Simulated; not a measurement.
# B2+ (doublet): inputs that go wrong

2 inputs are run for B2+ (doublet) as typed; the log has to tell whether the result can be used and what must change.

Program: an electronic-structure code, Gaussian basis. Level of theory: the settings change from run to run. These are calculated values, not measurements.

11 further runs of the same task are left out: 4 that didn't finish, 7 set aside as unsound or not needed. Runs told in other sessions of the task aren't counted.

**1. What is computed**

The geometry is a PBE0/def2-TZVP stationary point (not a proven minimum) of the parent state, kept for this charge and spin.

2 atoms, charge 1, spin multiplicity 2.

Atoms are counted from 1 here; the program's logs count them from 0.

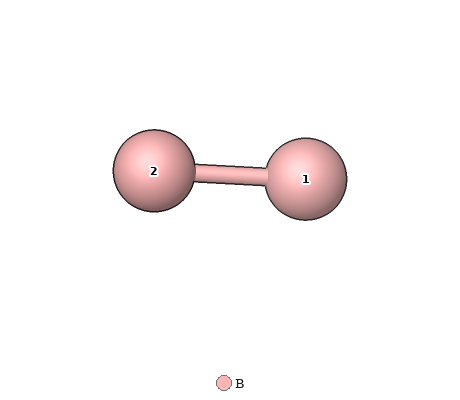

The geometry (boron pink); atoms are numbered from 1 in the order of the file.

Geometry (Å):

```xyz
2
B2
B     0.0000    0.0000    0.0000
B     0.0000    0.0000    1.6282
```

**2. Try 1**

in.yaml reads:

```yaml
crystal:
  periodic: [false, false, false]
  atoms:
    - {symbol: B, position_ang: [0.000000, 0.000000, 0.000000]}
    - {symbol: B, position_ang: [0.000000, 0.000000, 1.628200]}
basis:
  gaussian: {orbitals: def2-SVP}
total_charge: 1
magnetization: {spin_polarized: false, initial_magnetization: 1}
correlation: {method: sc_nevpt2, electrons: outside_noble_gas, active_space: {window: {electrons: 3, orbitals: 3}, states: [{multiplicity: 2, irrep: T2g, weights: [1]}]}}
```

Run with:

```bash
$ dft run in.yaml --threads 1 --pin off --events-out ev --progress --plain --max-ram 2393MiB
```

Log:

```text
Functional definition: HF
  name "HF"
  cite "Fock, Z. Phys. 61, 126 (1930) doi:10.1007/BF01340294"
  parent pbe
  exchange = exact_x
  correlation = 0
482 factors; integrals over basis functions are off by at most 1.4e-7 eV
mean field evaluation 1: about -1324.9806 eV, gradient 4.4e0 eV
mean field evaluation 2: about -1324.9826 eV, gradient 4.4e0 eV
mean field evaluation 4: about -1325.1451 eV, gradient 4.1e-1 eV
mean field evaluation 8: about -1325.1468 eV, gradient 1.1e-4 eV
mean field evaluation 16: about -1325.4964 eV, gradient 9.4e-2 eV
mean field evaluation 32: about -1325.5359 eV, gradient 3.8e-1 eV
mean field evaluation 64: about -1325.1467 eV, gradient 4.3e-4 eV
mean field evaluation 96: about -1325.5373 eV, gradient 1.1e-1 eV
mean field evaluation 128: about -1325.1468 eV, gradient 6.3e-4 eV
mean field -1325.53875131 eV, -48.7126506283 hartree, gradient 1.5e-6 eV, S^2 0.750000; 13 other end points of the search recorded, 0 dependent functions left out
reference -1325.49866902 eV, -48.7111776313 hartree; 5, 4 occupied and 23, 24 virtual orbitals, 482 factors
Error: the irrep T2g is not accepted for these orbitals, which take Ag, B3u, B2u, B1g, B1u, B2g, B3g, Au, or 1 to 8
```

Wall time 0.15 s (1 thread of AMD EPYC 9R45, shared host).

Diagnosis: The run stopped with an error. The symmetry label isn't among those of the (sub)group in which the program labels its orbitals. Cure: name an irrep that the log lists.

**3. Try 2**

in.yaml reads:

```yaml
crystal:
  periodic: [false, false, false]
  atoms:
    - {symbol: B, position_ang: [0.000000, 0.000000, 0.000000]}
    - {symbol: B, position_ang: [0.000000, 0.000000, 1.628200]}
basis:
  gaussian: {orbitals: def2-SVPD}
total_charge: 1
magnetization: {spin_polarized: false, initial_magnetization: 1}
correlation: {method: fic_mrcisd_q, electrons: valence, active_space: {window: {electrons: 4, orbitals: 3}}}
scf: {lower_state_search: off}
```

Launched as before.

Log:

```text
Functional definition: HF
  name "HF"
  cite "Fock, Z. Phys. 61, 126 (1930) doi:10.1007/BF01340294"
  parent pbe
  exchange = exact_x
  correlation = 0
these checks for a lower state are left out or cut short: stability, starts, cluster_reference, orbital_swaps, neighbouring_geometries, increment
400 factors; integrals over basis functions are off by at most 9.8e-4 eV
mean field evaluation 1: about -1325.0062 eV, gradient 4.4e0 eV
mean field evaluation 2: about -1325.0135 eV, gradient 4.5e0 eV
mean field evaluation 4: about -1325.1800 eV, gradient 4.0e-1 eV
mean field evaluation 8: about -1325.1815 eV, gradient 1.9e-4 eV
mean field -1325.18154715 eV, -48.6995236173 hartree, gradient 2.8e-6 eV, S^2 0.750000; 0 other end points of the search recorded, 0 dependent functions left out
reference -1325.18154715 eV, -48.6995236173 hartree; 5, 4 occupied and 35, 36 virtual orbitals, 400 factors
Error: 4 electrons in 3 orbitals form no window around the highest filled level of the reference
```

Run time: 0.06 s. Hardware: 1 thread of AMD EPYC 9R45, shared host.

What is wrong: The run stopped with an error. The active window can't be built from these electrons and orbitals. To mend it, choose counts that fit the spin, the electrons and the basis.

**4. Summary**

```
try                    level                ended                                                                                            cause    time
  1     NEVPT2(3,3)/def2-SVP  stopped by an error  the symmetry label isn't among those of the (sub)group in which the program labels its orbitals  0.15 s
  2  MRCISD+Q(4,3)/def2-SVPD  stopped by an error                               the active window can't be built from these electrons and orbitals  0.06 s
```

2 stopped by an error.
